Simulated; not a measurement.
Single-point calculation, with input and output: C₃N₆O₃W (charge +1)

C₃N₆O₃W (fac-W(N2)3(CO)3), charge +1, multiplicity 2, computed with UKS PBE0-D4/def2-TZVP.

The geometry comes from this level: PBE-D4/def2-SVP.

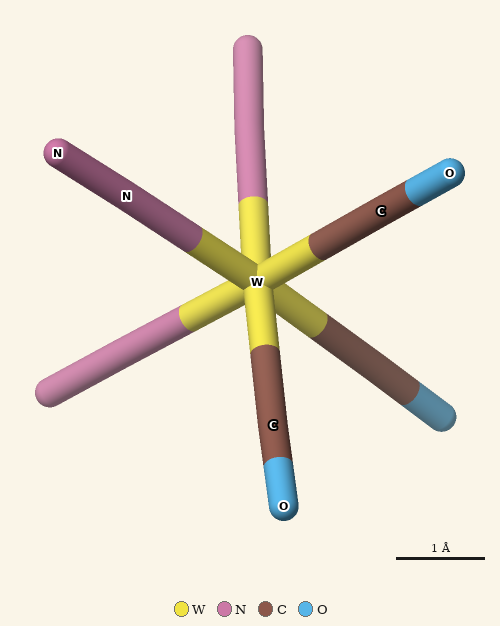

Figure 1. The input geometry (stick view, seen at a tilt). Sticks mark near contacts. Bond lengths as drawn: C–O 1.15 Å, C–W 2.05 Å, N–N 1.12 Å and N–W 2.17 Å.

## Summary

- outcome: converged
- total energy: −20000.9234 eV
- mean-field energy: −20000.4904 eV
- dispersion energy: −0.4331 eV
- ⟨S²⟩: 0.755
- SCF solution under orbital rotations: stable
- HOMO (either spin): −11.61 eV
- LUMO (either spin): −9.37 eV
- hardware: 2 CPU threads and a GPU, shared host
- wall time: 5.5 s (CPU time 5.5 s)
- peak memory: 0.95 GiB

## The input
```yaml
crystal:
  periodic: [false, false, false]
  atoms:
    - {symbol: W, position_ang: [-0.018985, -0.004533, -0.019189]}
    - {symbol: N, position_ang: [-0.029430, 0.067764, 2.144787]}
    - {symbol: N, position_ang: [-0.028254, 0.086988, 3.265128]}
    - {symbol: C, position_ang: [0.080752, -0.096135, -2.066912]}
    - {symbol: O, position_ang: [0.141420, -0.163704, -3.213834]}
    - {symbol: N, position_ang: [2.144319, 0.085690, -0.009325]}
    - {symbol: N, position_ang: [3.264408, 0.114174, 0.002239]}
    - {symbol: C, position_ang: [-2.066712, -0.113809, 0.061068]}
    - {symbol: O, position_ang: [-3.213544, -0.191228, 0.110651]}
    - {symbol: N, position_ang: [0.025928, 2.163103, 0.044308]}
    - {symbol: N, position_ang: [0.027506, 3.283465, 0.055367]}
    - {symbol: C, position_ang: [-0.124944, -2.043196, -0.143184]}
    - {symbol: O, position_ang: [-0.202456, -3.188560, -0.231113]}
basis:
  gaussian: {orbitals: def2-TZVP, fitting: {mean_field: def2-universal-jkfit}, initial_orbitals: start.molden}
total_charge: 1
magnetization: {spin_polarized: true, initial_magnetization: 1}
hamiltonian: {xc: pbe0, dispersion: d4}
scf: {omitted_lower_state_checks: [starts]}
output: {orbitals: {seedname: orbitals}}
```

Launch command:
```bash
dft run in.yaml --threads 2 --pin off --events-out ev --progress --plain --max-ram 32768MiB --backend cuda --devices 0, --max-vram 18GiB
```

## The program's output
```
Functional definition: PBE0
  name "PBE0"
  cite "Adamo & Barone, J. Chem. Phys. 110, 6158 (1999) doi:10.1063/1.478522"
  cite "Perdew, Burke & Ernzerhof, Phys. Rev. Lett. 77, 3865 (1996) doi:10.1103/PhysRevLett.77.3865"
  parent pbe
  parameter a = 0.25
  parameter kappa = 0.804
  parameter beta = 0.06672455060314922
  exchange = (1 - a)*pbe_x(kappa = kappa, mu = beta*pi^2/3) + a*exact_x
  correlation = pbe_c(beta = beta)
these checks for a lower state are left out or cut short: starts
1145 factors; integrals over basis functions are off by at most 8.8e-1 eV
mean field evaluation 1: about -19990.5252 eV, gradient 1.8e2 eV
mean field evaluation 2: about -20000.1853 eV, gradient 8.1e0 eV
mean field evaluation 4: about -20000.4883 eV, gradient 3.2e-1 eV
mean field evaluation 8: about -20000.4904 eV, gradient 2.4e-5 eV
mean field -20000.49035810 eV, -735.0044638410 hartree, gradient 1.3e-5 eV, S^2 0.755098; 0 other end points of the search recorded, 0 dependent functions left out
reference -20000.49039415 eV, -735.0044651657 hartree; 49, 48 occupied and 363, 364 virtual orbitals, 1145 factors
Total energy: -20000.92344438 eV, -735.0203794681 hartree
Checks for a lower state left out: starts
```

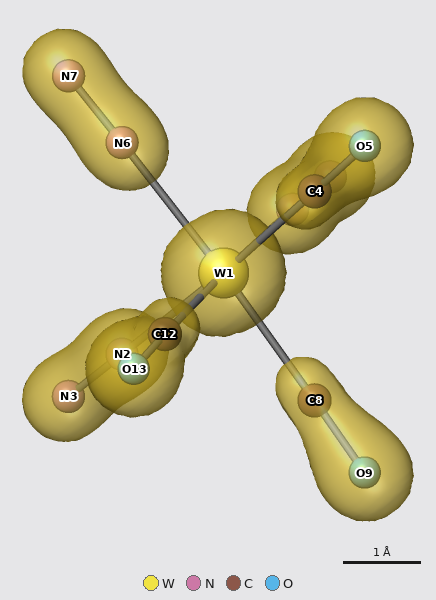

Figure 2. Isosurface of the total electron density at 1.5 e/Å³ (yellow), seen at an oblique angle. At this value the surface falls into seven separate pieces. It is pinched off along the C–W (2.05 Å) and W–N (2.17 Å) contacts. On the grid the lowest density along these lines, outside the cores, is 4.4 e/Å³ (N–N, 1.12 Å), 3.3 e/Å³ (C–O, 1.15 Å), 0.78 e/Å³ (C–W, 2.05 Å) and 0.52 e/Å³ (W–N, 2.17 Å).

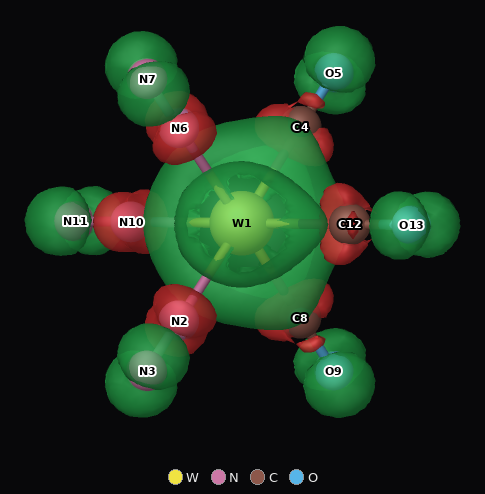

Figure 3. Isosurfaces of the spin density (α minus β) at +0.01 (green) and −0.01 e/Å³ (red), seen at an oblique angle. The unpaired spin (1 electron) lies mostly on W1 (about 0.6), in electrons by Hirshfeld's partition.

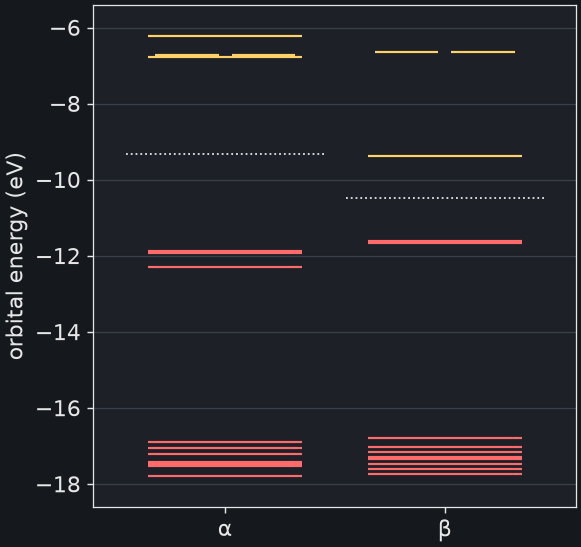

Figure 4. Orbital energies near the frontier for α and β spins; the dotted line parts filled from empty levels, and levels within 0.02 eV of each other stand side by side. α: highest filled −11.88 eV, lowest empty −6.77 eV, 5.11 eV apart; β: highest filled −11.61 eV, lowest empty −9.37 eV, 2.24 eV apart.

Hardware: one NVIDIA H100 GPU, with 2 threads of AMD EPYC 7R13. The machine and GPU were shared with other jobs. The program was a development build.
